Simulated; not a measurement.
# ZnO: electron bands

Zincite (ZnO) in the hexagonal space group P6₃mc; a = 3.268 Å and c = 5.157 Å. These bands were taken from an r²SCAN calculation by the program (a plane-wave cutoff of 600 eV and 9 × 9 × 4 k-points). Dots are the computed points. Zero is the top of the valence band.

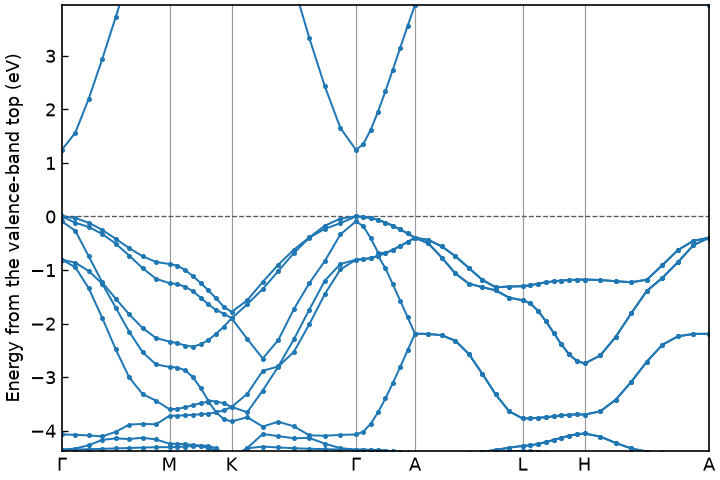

## Read from the plot

1. Where on the path is the highest filled state?
2. Where does the lowest empty state lie?
3. Is the gap on this path direct, and how large is it?

## Answers

1. At Γ.
2. At Γ.
3. Direct, 1.24 eV.

Measured cost: 28 s on 4 threads of Intel Xeon at 2.50GHz (Skylake/Cascade Lake), shared host (SCF, dense-mesh levels and bands, from a saved state, r2SCAN, ZnO, 4 atoms, k-mesh 9×9×4, cutoff 600 eV, dense mesh 12×12×8). The earlier runs whose files it reads are not counted.
